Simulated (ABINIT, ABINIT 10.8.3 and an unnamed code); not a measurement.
# LiTaO3 (R3c): one GW calculation in two programs

Wanted: a cross-check of GW on LiTaO3 (R3c) between programs and kinds of potentials.

Program: ABINIT 10.8.3 and the unnamed code. Level of theory: LDA and many-body steps on it, plane waves. Results are calculated unless marked as measured.

**1. The structure**

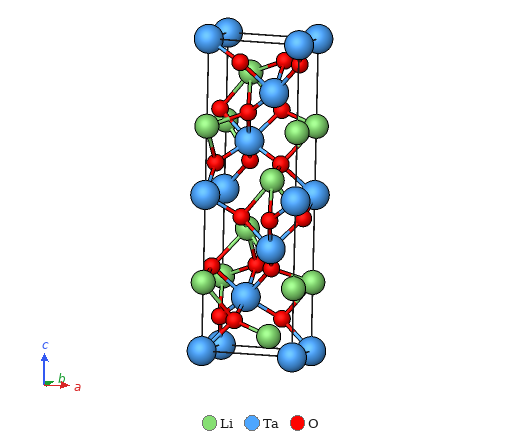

The cell as given, slightly off an axis (lithium green, tantalum blue, oxygen red). This picture shows the conventional cell, with its axes. Bonds to atoms that aren't drawn are left out. Some periodic images of atoms are drawn too.

The cell and positions come from the Crystallography Open Database and are kept as given unless a step says otherwise. Spin-orbit coupling is left out unless a step names it.

**2. Empty states on the mesh, 4×4×4 mesh, 569 bands**

This step: ABINIT 10.8.3; DFT, LDA, plane waves, norm-conserving pseudopotentials.

The sums over transitions need many empty states on a uniform mesh; this step solves for them.

File run.abi:

```
acell 3*1.0 Angstrom
rprim 
  2.576999999999 1.487831643701 4.594333333300
  -2.576999999999 1.487831643701 4.594333333300
  -0.000000000000 -2.975663287402 4.594333333300
ntypat 3
znucl 3 73 8
natom 10
typat 1 1 2 2 3 3 3 3 3 3
xred 
  0.280800000000 0.280800000000 0.280800000000
  0.780800000000 0.780800000000 0.780800000000
  0.000900000000 0.000900000000 0.000900000000
  0.500900000000 0.500900000000 0.500900000000
  0.119270000000 0.363700000000 0.726430000000
  0.726430000000 0.119270000000 0.363700000000
  0.363700000000 0.726430000000 0.119270000000
  0.226430000000 0.863700000000 0.619270000000
  0.863700000000 0.619270000000 0.226430000000
  0.619270000000 0.226430000000 0.863700000000
pp_dirpath "pseudos"
pseudos "Li.upf, Ta.upf, O.upf"
ecut 36
ngkpt 4 4 4
nshiftk 1
shiftk 0 0 0
kptopt 1
chksymbreak 0
iscf -2
irdden 1
istwfk *1
nband 569
nbdbuf 50
tolwfr 1e-09
nstep 60
prtvol 0
indata_prefix "in"
outdata_prefix "out"
tmpdata_prefix "tmp"
```

Command:

```console
OMP_NUM_THREADS=1 mpirun -n 13 abinit run.abi > log
```

Numbers of over 12 decimals in the logs are rounded to 6 here.

Log:

```text
.Version 10.8.3 of ABINIT. v10.8.2 released Aug 2026.

 Symmetries : space group R3 c (#161); Bravais hR (rhombohedral)
[... echo of the input left out ...]
== DATASET  1 ==================================================================
-   mpi_nproc: 13, omp_nthreads: 1 (-1 if OMP is not activated)

--- !DatasetInfo
iteration_state: {dtset: 1, }
dimensions: {natom: 10, nkpt: 13, mband: 569, nsppol: 1, nspinor: 1, nspden: 1, mpw: 7373, }
cutoff_energies: {ecut:  36.0, pawecutdg:  -1.0, }
[...]
5.91076    5.91289    5.92971    5.95067    5.95069    5.97955    5.99717    5.99737
   6.02092    6.04445    6.04696    6.04773    6.05097    6.05690    6.06492    6.08460
   6.13068
 prteigrs : prtvol=0 or 1, do not print more k-points.

== END DATASET(S) ==============================================================
================================================================================

 -outvars: echo values of variables after computation  --------
            nband         569
             nkpt          13
          spgroup         161
 [... the other variables as echoed above ...]

 Calculation completed.
```

Run time: 5.9 min. Hardware: 13 MPI ranks of Arm Neoverse V2, shared host; peak memory 2.2 GiB; 77 min of CPU time.

This step gave:

* gap: 3.817 eV
* k of the valence top: 0, 0, 0
* k of the conduction bottom: 0, 0, 0
* least direct gap: 3.817 eV
* k points computed: 13
* lowest point of the top converged band, above the valence top: 149.0610 eV

On this mesh the gap is 3.817 eV.

The density comes from a self-consistent run that is not shown.

**3. Screening, 4×4×4 mesh, 232 bands, screening to 141.5 eV**

The RPA dielectric matrix is built and inverted for each q.

This step: RPA screening on LDA, plane waves, norm-conserving pseudopotentials.

run.abi, as its differences from that of step 2:

```diff
@@ -28,10 +28,11 @@
 chksymbreak 0
-iscf -2
-irdden 1
 istwfk *1
-nband 569
-nbdbuf 50
-tolwfr 1e-09
-nstep 60
-prtvol 0
+occopt 1
+irdwfk 1
+optdriver 3
+nband 232
+ecuteps 5.2
+inclvkb 2
+awtr 1
+symchi 1
 indata_prefix "in"
```

Command:

```console
OMP_NUM_THREADS=1 mpirun -n 16 abinit run.abi > log
```

Log:

```text
.Version 10.8.3 of ABINIT. v10.8.2 released Aug 2026.

 Symmetries : space group R3 c (#161); Bravais hR (rhombohedral)
[... echo of the input left out ...]
== DATASET  1 ==================================================================
-   mpi_nproc: 16, omp_nthreads: 1 (-1 if OMP is not activated)

--- !DatasetInfo
iteration_state: {dtset: 1, }
dimensions: {natom: 10, nkpt: 13, mband: 232, nsppol: 1, nspinor: 1, nspden: 1, mpw: 7373, }
cutoff_energies: {ecut:  36.0, pawecutdg:  -1.0, }
electrons: {nelect:   6.80000000E+01, charge:   0.00000000E+00, occopt:   1.00000000E+00, tsmear:   1.00000000E-02, }

 SCREENING: Calculation of the susceptibility and dielectric matrices

 Based on a program developped by R.W. Godby, V. Olevano, G. Onida, and L. Reining.
 Incorporated in ABINIT by V. Olevano, G.-M. Rignanese, and M. Torrent.
.Using double precision arithmetic ; gwpc =  8

[... cell and pseudopotentials left out ...]
--------------------------------------------------------------------------------

 ==== K-mesh for the wavefunctions ====
 Number of points in the irreducible wedge :    13
[... list of points left out ...]
 Together with  6 symmetry operations and time-reversal symmetry
 yields    64 points in the full Brillouin Zone.

 ==== Q-mesh for the screening function ====
 Number of points in the irreducible wedge :    13
[... list of points left out ...]
 Together with  6 symmetry operations and time-reversal symmetry
 yields    64 points in the full Brillouin Zone.

 setmesh: FFT mesh size selected  =    40x   40x   40
          total number of points  =        64000

 vcoul_init : cutoff-mode = AUXILIARY_FUNCTION
 q-points for optical limit:   1
     1)      0.000010    0.000020    0.000030

- screening: taking advantage of time-reversal symmetry
- Maximum band index for partially occupied states nbvw = 34
- Remaining bands to be divided among processors   nbcw = 198
- Number of bands treated by each node ~12

 Number of electrons calculated from density =   68.0000; Expected =   68.0000
 average of density, n =  0.095339
 r_s =    1.3579
 omega_plasma =   29.7845 [eV]

 calculating chi0 at frequencies [eV] :
  1    0.000000E+00    0.000000E+00
  2    0.000000E+00    2.978453E+01

--------------------------------------------------------------------------------
  q-point number  1        q = ( 0.000000, 0.000000, 0.000000) [r.l.u.]
--------------------------------------------------------------------------------
[... chi0 elements left out ...]
 For q-point:  0.000010 0.000020 0.000030
  dielectric constant =   4.9194
  dielectric constant without local fields =   5.3449

  Average fulfillment of the sum rule on Im[epsilon] for q-point    1 :     73.03  [%]
[... wings left out ...]
  q-point number  2        q = ( 0.250000, 0.000000, 0.000000) [r.l.u.]
--------------------------------------------------------------------------------
[... chi0 elements left out ...]
  Average fulfillment of the sum rule on Im[epsilon] for q-point    2 :     81.48  [%]

 [... 11 further q-points ...]
```

Wall time 5 min (16 MPI ranks); peak memory 14 GiB; 80 min of CPU time.

Numbers from this step:

```
ε∞ with local fields, on this mesh, along the program's q direction : 4.919
the same without local fields                                       : 5.345
plasma frequency                                                    : 29.78 eV
plane waves in the screening matrix                                 : 405
```

Local fields lower ε∞ by 8 %.

**4. ABINIT, norm-conserving, Godby-Needs plasmon pole**

The self-energy is evaluated for the states that the input lists, and the levels follow from it, in one-shot runs by the linearised quasiparticle equation.

This step: G0W0 on LDA, plane waves, norm-conserving pseudopotentials.

run.abi, as its differences from that of step 3:

```diff
@@ -31,8 +31,15 @@
 irdwfk 1
-optdriver 3
+optdriver 4
 nband 232
+gwcalctyp 0
+ecutsigx 36
+symsigma 1
+nkptgw 1
+kptgw 
+  0.0000000000 0.0000000000 0.0000000000
+bdgw 
+  33 36
 ecuteps 5.2
-inclvkb 2
-awtr 1
-symchi 1
+irdscr 1
+ppmodel 1
 indata_prefix "in"
```

Log:

```text
.Version 10.8.3 of ABINIT. v10.8.2 released Aug 2026.

 Symmetries : space group R3 c (#161); Bravais hR (rhombohedral)
[... echo of the input left out ...]
== DATASET  1 ==================================================================
-   mpi_nproc: 16, omp_nthreads: 1 (-1 if OMP is not activated)

--- !DatasetInfo
iteration_state: {dtset: 1, }
dimensions: {natom: 10, nkpt: 13, mband: 232, nsppol: 1, nspinor: 1, nspden: 1, mpw: 7373, }
cutoff_energies: {ecut:  36.0, pawecutdg:  -1.0, }
electrons: {nelect:   6.80000000E+01, charge:   0.00000000E+00, occopt:   1.00000000E+00, tsmear:   1.00000000E-02, }

 SIGMA: Calculation of the GW corrections

 Based on a program developped by R.W. Godby, V. Olevano, G. Onida, and L. Reining.
 Incorporated in ABINIT by V. Olevano, G.-M. Rignanese, and M. Torrent.
.Using double precision arithmetic ; gwpc =  8

[... cell and pseudopotentials left out ...]
--------------------------------------------------------------------------------

 ==== K-mesh for the wavefunctions ====
 Number of points in the irreducible wedge :    13
[... list of points left out ...]
 Together with  6 symmetry operations and time-reversal symmetry
 yields    64 points in the full Brillouin Zone.

 ==== Q-mesh for screening function ====
 Number of points in the irreducible wedge :    13
[... list of points left out ...]
 Together with  6 symmetry operations and time-reversal symmetry
 yields    64 points in the full Brillouin Zone.

 vcoul_init : cutoff-mode = AUXILIARY_FUNCTION
 q-points for optical limit:   1
     1)      0.000010    0.000020    0.000030
 setmesh: FFT mesh size selected  =    60x   60x   60
          total number of points  =       216000

 Number of electrons calculated from density =   68.0000; Expected =   68.0000
 average of density, n =  0.095339
 r_s =    1.3579
 omega_plasma =   29.7845 [eV]

 === KS Band Gaps ===
  >>>> For spin  1
   Minimum direct gap =   3.8169 [eV], located at k-point      :   0.0000  0.0000  0.0000
   Fundamental gap    =   3.8169 [eV], Top of valence bands at :   0.0000  0.0000  0.0000
                                       Bottom of conduction at :   0.0000  0.0000  0.0000
 SIGMA fundamental parameters:
 PLASMON POLE MODEL  1
 number of plane-waves for SigmaX                 7325
 number of plane-waves for SigmaC and W            405
 number of plane-waves for wavefunctions          7325
 number of bands                                   232
 number of independent spin polarizations            1
 number of spinorial components                      1
 number of k-points in IBZ                          13
 number of q-points in IBZ                          13
 number of symmetry operations                       6
 number of k-points in BZ                           64
 number of q-points in BZ                           64
 number of frequencies for dSigma/dE                 9
 frequency step for dSigma/dE [eV]                0.25
 number of omega for Sigma on real axis              0
 max omega for Sigma on real axis  [eV]           0.00
 zcut for avoiding poles [eV]                     0.10

 EPSILON^-1 parameters (SCR file):
 dimension of the eps^-1 matrix on file            405
 dimension of the eps^-1 matrix used               405
 number of plane-waves for wavefunctions          7325
 number of bands                                   232
 number of q-points in IBZ                          13
 number of frequencies                               2
 number of real frequencies                          1
 number of imag frequencies                          1

 matrix elements of self-energy operator (all in [eV])

 Perturbative Calculation

--- !SelfEnergy_ee
iteration_state: {dtset: 1, }
kpoint     : [   0.000,    0.000,    0.000, ]
spin       : 1
KS_gap     :    3.817
QP_gap     :    5.720
Delta_QP_KS:    1.903
data: !SigmaeeData |
     Band     E0 <VxcDFT>   SigX SigC(E0)      Z dSigC/dE  Sig(E)    E-E0       E
       33   3.889 -19.694 -24.906   4.647   0.779  -0.284 -20.134  -0.440   3.449
       34   3.889 -19.694 -24.906   4.647   0.779  -0.284 -20.134  -0.440   3.449
       35   7.706 -15.964  -9.978  -4.218   0.828  -0.208 -14.500   1.463   9.169
       36   7.706 -15.964  -9.978  -4.218   0.828  -0.208 -14.500   1.463   9.169

== END DATASET(S) ==============================================================
================================================================================

 -outvars: echo values of variables after computation  --------
           etotal      0.0000000000E+00
            nband         232
             nkpt          13
          spgroup         161
 [... the other variables as echoed above ...]

 Calculation completed.
```

It took 9.2 s on 16 MPI ranks; peak memory 6.5 GiB.

This step gave:

| Quantity | Value |
| --- | --- |
| G0W0 gap on the points computed | 5.720 eV |
| starting gap on the mesh | 3.817 eV |
| k of the valence top | 0, 0, 0 |
| k of the conduction bottom | 0, 0, 0 |
| Z at the valence top | 0.779 |
| Z at the conduction bottom | 0.828 |
| least direct G0W0 gap on the computed points | 5.720 eV |

The gap on the mesh goes from 3.82 eV to 5.72 eV, a correction of +1.90 eV.

**5. Screening, 4×4×4 mesh, 232 bands, screening to 141.5 eV**

This step: RPA screening on LDA, plane waves, norm-conserving pseudopotentials.

run.abi, as its differences from that of step 4:

```diff
@@ -31,15 +31,14 @@
 irdwfk 1
-optdriver 4
+optdriver 3
 nband 232
-gwcalctyp 0
-ecutsigx 36
-symsigma 1
-nkptgw 1
-kptgw 
-  0.0000000000 0.0000000000 0.0000000000
-bdgw 
-  33 36
 ecuteps 5.2
-irdscr 1
-ppmodel 1
+inclvkb 2
+awtr 1
+symchi 1
+gwcalctyp 2
+nfreqre 16
+freqremax 40 eV
+nfreqim 8
+spmeth 1
+nomegasf 120
 indata_prefix "in"
```

Log:

```text
.Version 10.8.3 of ABINIT. v10.8.2 released Aug 2026.

 Symmetries : space group R3 c (#161); Bravais hR (rhombohedral)
[... echo of the input left out ...]
== DATASET  1 ==================================================================
-   mpi_nproc: 16, omp_nthreads: 1 (-1 if OMP is not activated)

--- !DatasetInfo
iteration_state: {dtset: 1, }
dimensions: {natom: 10, nkpt: 13, mband: 232, nsppol: 1, nspinor: 1, nspden: 1, mpw: 7373, }
cutoff_energies: {ecut:  36.0, pawecutdg:  -1.0, }
electrons: {nelect:   6.80000000E+01, charge:   0.00000000E+00, occopt:   1.00000000E+00, tsmear:   1.00000000E-02, }

 SCREENING: Calculation of the susceptibility and dielectric matrices

 Based on a program developped by R.W. Godby, V. Olevano, G. Onida, and L. Reining.
 Incorporated in ABINIT by V. Olevano, G.-M. Rignanese, and M. Torrent.
.Using double precision arithmetic ; gwpc =  8

[... cell and pseudopotentials left out ...]
--------------------------------------------------------------------------------

 ==== K-mesh for the wavefunctions ====
 Number of points in the irreducible wedge :    13
[... list of points left out ...]
 Together with  6 symmetry operations and time-reversal symmetry
 yields    64 points in the full Brillouin Zone.

 ==== Q-mesh for the screening function ====
 Number of points in the irreducible wedge :    13
[... list of points left out ...]
 Together with  6 symmetry operations and time-reversal symmetry
 yields    64 points in the full Brillouin Zone.

 setmesh: FFT mesh size selected  =    40x   40x   40
          total number of points  =        64000

 vcoul_init : cutoff-mode = AUXILIARY_FUNCTION
 q-points for optical limit:   1
     1)      0.000010    0.000020    0.000030

- screening: taking advantage of time-reversal symmetry
- Maximum band index for partially occupied states nbvw = 34
- Remaining bands to be divided among processors   nbcw = 198
- Number of bands treated by each node ~12

 Number of electrons calculated from density =   68.0000; Expected =   68.0000
 average of density, n =  0.095339
 r_s =    1.3579
 omega_plasma =   29.7845 [eV]

 calculating chi0 at frequencies [eV] :
  1    0.000000E+00    0.000000E+00
  2    2.666667E+00    0.000000E+00
  3    5.333333E+00    0.000000E+00
[...]
23    0.000000E+00    7.585602E+01
 24    0.000000E+00    1.068061E+02

--------------------------------------------------------------------------------
  q-point number  1        q = ( 0.000000, 0.000000, 0.000000) [r.l.u.]
--------------------------------------------------------------------------------
[... chi0 elements left out ...]
  [... further frequencies ...]

 No. of calculated frequencies >  15, stop printing
 For q-point:  0.000010 0.000020 0.000030
  dielectric constant =   4.9693
  dielectric constant without local fields =   5.4027

  Average fulfillment of the sum rule on Im[epsilon] for q-point    1 :     73.04  [%]
[... wings left out ...]
  q-point number  2        q = ( 0.250000, 0.000000, 0.000000) [r.l.u.]
--------------------------------------------------------------------------------
[... chi0 elements left out ...]
  [... further frequencies ...]

 No. of calculated frequencies >  15, stop printing
  Average fulfillment of the sum rule on Im[epsilon] for q-point    2 :     81.48  [%]

 [... 11 further q-points ...]
```

Elapsed: 7.6 min, on 16 MPI ranks; peak memory 17 GiB; 2 h of CPU time.

Numbers from this step:

* ε∞ with local fields, on this mesh, along the program's q direction: 4.969
* the same without local fields: 5.403
* plasma frequency: 29.78 eV
* plane waves in the screening matrix: 405

(Continued in part 2 of 2.)

[Paths, hosts, dates, memory and timing lines, banners, echoed tables and standing remarks are left out of the program output.]

[Logs are printed without paths, hosts, clocks, repeated set-up lines and the standing remarks that a program may print on its own settings, such as how far it seeks lower states.]

[Runs of the session that timed out or met a known fault of the program may be left out.]

[Hosts, paths, dates, database ids (printed as entryN), source tags and the programs' standing remarks are cut or masked in the printed files.]

[G0W0 gaps are taken among the corrected bands and points alone; a level outside them can change the order at an edge.]

[Where the unnamed code stands beside ABINIT at settings called matched, ABINIT's density can come from a denser mesh and the files from another edition; pairs whose starting gaps differed by over 0.03 eV were left out, so agreement reads better than it is.]
